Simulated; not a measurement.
# GaH₅O₂SSi: single points with varied inputs

Aim: run GaH₅O₂SSi under a spread of inputs, and see what each costs and gives.

Method: the settings change from run to run; program: unnamed code, Gaussian basis.

### Step 1. The molecule

An earlier PBE0-D4 in a triple-zeta def2 set relaxation fixed the geometry.

SMILES `[OH][Ga]([SH])[O][SiH3]`, 10 atoms, charge 0, spin multiplicity 1.

Atoms are counted from 1 here; the program's logs count them from 0.

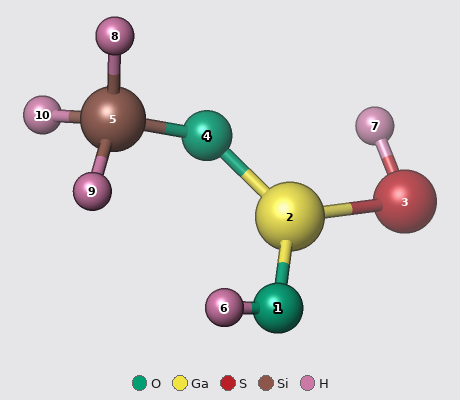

The structure; oxygen teal, gallium yellow, sulfur red, silicon brown, hydrogen pink; atoms are numbered from 1 in the order of the file.

As a file:

```
O    -1.9609    0.1211    1.3485
Ga   -0.4251   -0.7201    1.0638
S     0.1887   -2.3809    2.3217
O     0.6322   -0.2009   -0.2699
Si    0.6006    0.9461   -1.4298
H    -2.1232    0.8372    0.7291
H     1.3282   -2.5363    1.6252
H     1.7653    1.8569   -1.2805
H    -0.6482    1.7619   -1.3337
H     0.6424    0.3150   -2.7745
```

### Step 2. B2PLYP/def2-TZVPP

This run has finite nuclei, high accuracy, the search for lower states set to off.

Input file in.yaml:

```yaml
crystal:
  periodic: [false, false, false]
  atoms:
    - {symbol: O, position_ang: [-1.960950, 0.121119, 1.348527]}
    - {symbol: Ga, position_ang: [-0.425090, -0.720135, 1.063822]}
    - {symbol: S, position_ang: [0.188732, -2.380891, 2.321737]}
    - {symbol: O, position_ang: [0.632160, -0.200944, -0.269937]}
    - {symbol: Si, position_ang: [0.600597, 0.946137, -1.429829]}
    - {symbol: H, position_ang: [-2.123172, 0.837180, 0.729130]}
    - {symbol: H, position_ang: [1.328200, -2.536308, 1.625201]}
    - {symbol: H, position_ang: [1.765295, 1.856924, -1.280516]}
    - {symbol: H, position_ang: [-0.648156, 1.761903, -1.333668]}
    - {symbol: H, position_ang: [0.642385, 0.315014, -2.774467]}
basis:
  gaussian: {orbitals: def2-TZVPP, nuclear_model: gaussian}
hamiltonian: {xc: {name: B2PLYP}}
accuracy: high
scf: {lower_state_search: off}
output: {forces: true}
```

The run is started by

```sh
$ dft run in.yaml --threads 4 --pin off --events-out ev --progress --plain --max-ram 10444MiB
```

What it wrote, cut to the lines that bear on the results:

```text
Functional definition: B2PLYP
  name "B2PLYP"
  cite "Grimme, J. Chem. Phys. 124, 034108 (2006) doi:10.1063/1.2148954"
  cite "Becke, Phys. Rev. A 38, 3098 (1988) doi:10.1103/PhysRevA.38.3098"
  cite "Lee, Yang & Parr, Phys. Rev. B 37, 785 (1988) doi:10.1103/PhysRevB.37.785"
[...]
4518 factors; integrals over basis functions are off by at most 2.2e-8 eV
[...]
mean field -75244.48876438 eV, -2765.1839595445 hartree, gradient 5.2e-8 eV, S^2 0.000000; 0 other end points of the search recorded, 0 dependent functions left out
21 core orbitals not correlated: weight in the atoms' cores, before any rotation towards them, 1.000 or more for the frozen orbitals, at most 0.000 for the correlated occupied ones
reference -75244.48879475 eV, -2765.1839606609 hartree; 20, 20 occupied and 223, 223 virtual orbitals, 4518 factors
second order -33.35885794 eV of doubles, -0.00000000 eV of singles
[...]
Total energy: -75253.49568640 eV, -2765.5149578236 hartree
Atom 0 at    -1.960950     0.121119     1.348527 Å, force    -0.172235     0.089661     0.036986 eV/Å
Atom 1 at    -0.425090    -0.720135     1.063822 Å, force     0.036386    -0.053619     0.027630 eV/Å
Atom 2 at     0.188732    -2.380891     2.321737 Å, force     0.131743    -0.127415     0.032784 eV/Å
Atom 3 at     0.632160    -0.200944    -0.269937 Å, force     0.086748    -0.035004    -0.028115 eV/Å
Atom 4 at     0.600597     0.946137    -1.429829 Å, force     0.020854     0.227040    -0.251055 eV/Å
Atom 5 at    -2.123172     0.837180     0.729130 Å, force    -0.023557     0.009040     0.008341 eV/Å
Atom 6 at     1.328200    -2.536308     1.625201 Å, force    -0.087071    -0.002446     0.068019 eV/Å
Atom 7 at     1.765295     1.856924    -1.280516 Å, force    -0.127952    -0.097045    -0.022721 eV/Å
Atom 8 at    -0.648156     1.761903    -1.333668 Å, force     0.137027    -0.084510    -0.014485 eV/Å
Atom 9 at     0.642385     0.315014    -2.774467 Å, force    -0.001943     0.074298     0.142615 eV/Å
Dipole moment:     0.115149     0.083099    -0.172380 e Å
Checks for a lower state left out: starts, cluster_reference, orbital_swaps, neighbouring_geometries, increment
```

It took 74 s on 4 threads of Arm Neoverse V1, shared host; peak memory 2.2 GiB.

Largest force 0.339 eV/Å, dipole 1.07 D.

### Step 3. PBE0/def2-TZVPD

Set apart from the defaults: charge -1, multiplicity 2, coordinates scaled by 1.25, D4 dispersion, high accuracy.

Input file in.yaml:

```yaml
crystal:
  periodic: [false, false, false]
  atoms:
    - {symbol: O, position_ang: [-2.451188, 0.151399, 1.685659]}
    - {symbol: Ga, position_ang: [-0.531363, -0.900169, 1.329777]}
    - {symbol: S, position_ang: [0.235915, -2.976113, 2.902172]}
    - {symbol: O, position_ang: [0.790200, -0.251180, -0.337422]}
    - {symbol: Si, position_ang: [0.750746, 1.182671, -1.787286]}
    - {symbol: H, position_ang: [-2.653966, 1.046475, 0.911413]}
    - {symbol: H, position_ang: [1.660249, -3.170385, 2.031501]}
    - {symbol: H, position_ang: [2.206619, 2.321155, -1.600645]}
    - {symbol: H, position_ang: [-0.810195, 2.202379, -1.667085]}
    - {symbol: H, position_ang: [0.802982, 0.393767, -3.468083]}
basis:
  gaussian: {orbitals: def2-TZVPD}
total_charge: -1
magnetization: {spin_polarized: true, initial_magnetization: 1}
hamiltonian: {xc: {name: PBE0}, dispersion: d4}
accuracy: high
```

The command is unchanged.

What it wrote, cut to the lines that bear on the results:

```text
Functional definition: PBE0
  name "PBE0"
  cite "Adamo & Barone, J. Chem. Phys. 110, 6158 (1999) doi:10.1063/1.478522"
  cite "Perdew, Burke & Ernzerhof, Phys. Rev. Lett. 77, 3865 (1996) doi:10.1103/PhysRevLett.77.3865"
  parent pbe
[...]
4419 factors; integrals over basis functions are off by at most 2.7e-8 eV
[...]
mean field -75248.01425725 eV, -2765.3135190178 hartree, gradient 2.3e-8 eV, S^2 0.759333; 0 other end points of the search recorded, 0 dependent functions left out
reference -75248.01426170 eV, -2765.3135191816 hartree; 42, 41 occupied and 226, 227 virtual orbitals, 4419 factors
Total energy: -75248.24560449 eV, -2765.3220208723 hartree
```

Run time: 41 s. Hardware: 4 threads of Arm Neoverse V1, shared host; peak memory 2.6 GiB.

⟨S²⟩ 0.759.

### Step 4. B3LYP5/def2-TZVP

Options: relativity set to none.

Input file in.yaml:

```yaml
crystal:
  periodic: [false, false, false]
  atoms:
    - {symbol: O, position_ang: [-1.960950, 0.121119, 1.348527]}
    - {symbol: Ga, position_ang: [-0.425090, -0.720135, 1.063822]}
    - {symbol: S, position_ang: [0.188732, -2.380891, 2.321737]}
    - {symbol: O, position_ang: [0.632160, -0.200944, -0.269937]}
    - {symbol: Si, position_ang: [0.600597, 0.946137, -1.429829]}
    - {symbol: H, position_ang: [-2.123172, 0.837180, 0.729130]}
    - {symbol: H, position_ang: [1.328200, -2.536308, 1.625201]}
    - {symbol: H, position_ang: [1.765295, 1.856924, -1.280516]}
    - {symbol: H, position_ang: [-0.648156, 1.761903, -1.333668]}
    - {symbol: H, position_ang: [0.642385, 0.315014, -2.774467]}
basis:
  gaussian: {orbitals: def2-TZVP}
hamiltonian: {xc: {name: B3LYP5}, pseudopotentials: {relativity: none}}
output: {forces: true}
```

The command is unchanged.

What it wrote, cut to the lines that bear on the results:

```text
Functional definition: B3LYP5
  name "B3LYP5"
  cite "Stephens, Devlin, Chabalowski & Frisch, J. Phys. Chem. 98, 11623 (1994) doi:10.1021/j100096a001"
  cite "Becke, Phys. Rev. A 38, 3098 (1988) doi:10.1103/PhysRevA.38.3098"
  cite "Lee, Yang & Parr, Phys. Rev. B 37, 785 (1988) doi:10.1103/PhysRevB.37.785"
  cite "Vosko, Wilk & Nusair, Can. J. Phys. 58, 1200 (1980) doi:10.1139/p80-159"
[...]
1457 factors; their error is unknown
[...]
mean field -75266.65532856 eV, -2765.9985657533 hartree, gradient 2.1e-5 eV, S^2 0.000000; 0 other end points of the search recorded, 0 dependent functions left out
[...]
reference -75266.65561666 eV, -2765.9985763407 hartree; 41, 41 occupied and 173, 173 virtual orbitals, 1457 factors
Total energy: -75266.65561666 eV, -2765.9985763407 hartree
Atom 0 at    -1.960950     0.121119     1.348527 Å, force    -0.238661     0.047407     0.130726 eV/Å
Atom 1 at    -0.425090    -0.720135     1.063822 Å, force     0.035155    -0.090649     0.066889 eV/Å
Atom 2 at     0.188732    -2.380891     2.321737 Å, force     0.056083    -0.197448     0.162237 eV/Å
Atom 3 at     0.632160    -0.200944    -0.269937 Å, force     0.131926     0.005785    -0.104371 eV/Å
Atom 4 at     0.600597     0.946137    -1.429829 Å, force     0.036868     0.180168    -0.214678 eV/Å
Atom 5 at    -2.123172     0.837180     0.729130 Å, force    -0.067020     0.125515    -0.079571 eV/Å
Atom 6 at     1.328200    -2.536308     1.625201 Å, force     0.035169    -0.030628     0.005213 eV/Å
Atom 7 at     1.765295     1.856924    -1.280516 Å, force    -0.052957    -0.038608    -0.012169 eV/Å
Atom 8 at    -0.648156     1.761903    -1.333668 Å, force     0.063119    -0.034427    -0.010694 eV/Å
Atom 9 at     0.642385     0.315014    -2.774467 Å, force     0.000318     0.032886     0.056420 eV/Å
Dipole moment:     0.121108     0.082051    -0.175777 e Å
```

It took 4.4 s on 4 threads of Arm Neoverse V1, shared host; peak memory 0.7 GiB.

Largest force 0.283 eV/Å, dipole 1.10 D.

### Step 5. revPBE0/x2c-TZVPPall

Options: atoms shaken by 0.03 Å.

Input file in.yaml:

```yaml
crystal:
  periodic: [false, false, false]
  atoms:
    - {symbol: O, position_ang: [-1.902958, 0.142246, 1.298886]}
    - {symbol: Ga, position_ang: [-0.429024, -0.671451, 1.094783]}
    - {symbol: S, position_ang: [0.212041, -2.382550, 2.332353]}
    - {symbol: O, position_ang: [0.551190, -0.225291, -0.226487]}
    - {symbol: Si, position_ang: [0.608510, 0.984908, -1.452255]}
    - {symbol: H, position_ang: [-2.176294, 0.815001, 0.739544]}
    - {symbol: H, position_ang: [1.296764, -2.523892, 1.661816]}
    - {symbol: H, position_ang: [1.774948, 1.838424, -1.267205]}
    - {symbol: H, position_ang: [-0.654214, 1.773652, -1.345869]}
    - {symbol: H, position_ang: [0.673363, 0.333820, -2.772006]}
basis:
  gaussian: {orbitals: x2c-TZVPPall}
hamiltonian: {xc: {name: revPBE0}}
output: {forces: true}
```

Same command.

What it wrote, cut to the lines that bear on the results:

```text
Functional definition: revPBE0
  name "revPBE0"
  cite "Zhang & Yang, Phys. Rev. Lett. 80, 890 (1998) doi:10.1103/PhysRevLett.80.890"
  cite "Adamo & Barone, J. Chem. Phys. 110, 6158 (1999) doi:10.1063/1.478522"
  cite "Perdew, Burke & Ernzerhof, Phys. Rev. Lett. 77, 3865 (1996) doi:10.1103/PhysRevLett.77.3865"
[...]
1611 factors; their error is unknown
[...]
mean field -75829.70341627 eV, -2786.6902013287 hartree, gradient 4.5e-5 eV, S^2 0.000000; 0 other end points of the search recorded, 0 dependent functions left out
[...]
reference -75829.70345987 eV, -2786.6902029310 hartree; 41, 41 occupied and 223, 223 virtual orbitals, 1611 factors
Total energy: -75829.70345987 eV, -2786.6902029310 hartree
Relativity: scalar
Atom 0 at    -1.902958     0.142246     1.298886 Å, force    -1.568307    -0.775682     2.182203 eV/Å
Atom 1 at    -0.429024    -0.671451     1.094783 Å, force     0.811692    -1.834499     1.180139 eV/Å
Atom 2 at     0.212041    -2.382550     2.332353 Å, force    -1.754474     0.541264     0.863653 eV/Å
Atom 3 at     0.551190    -0.225291    -0.226487 Å, force     1.689271     2.008865    -3.245943 eV/Å
Atom 4 at     0.608510     0.984908    -1.452255 Å, force    -0.719767    -1.801554     1.716414 eV/Å
Atom 5 at    -2.176294     0.815001     0.739544 Å, force    -0.520669     1.714508    -1.535293 eV/Å
Atom 6 at     1.296764    -2.523892     1.661816 Å, force     1.565911    -0.181083    -0.992164 eV/Å
Atom 7 at     1.774948     1.838424    -1.267205 Å, force     0.376454     0.306710     0.108626 eV/Å
Atom 8 at    -0.654214     1.773652    -1.345869 Å, force     0.107396     0.112176    -0.107855 eV/Å
Atom 9 at     0.673363     0.333820    -2.772006 Å, force     0.012492    -0.090705    -0.169779 eV/Å
Dipole moment:     0.107521     0.266330    -0.291113 e Å
```

Wall time 6.5 s (4 threads of Arm Neoverse V1, shared host); peak memory 0.92 GiB.

Largest force 4.174 eV/Å, dipole 1.96 D.

(Continued in part 2 of 2.)
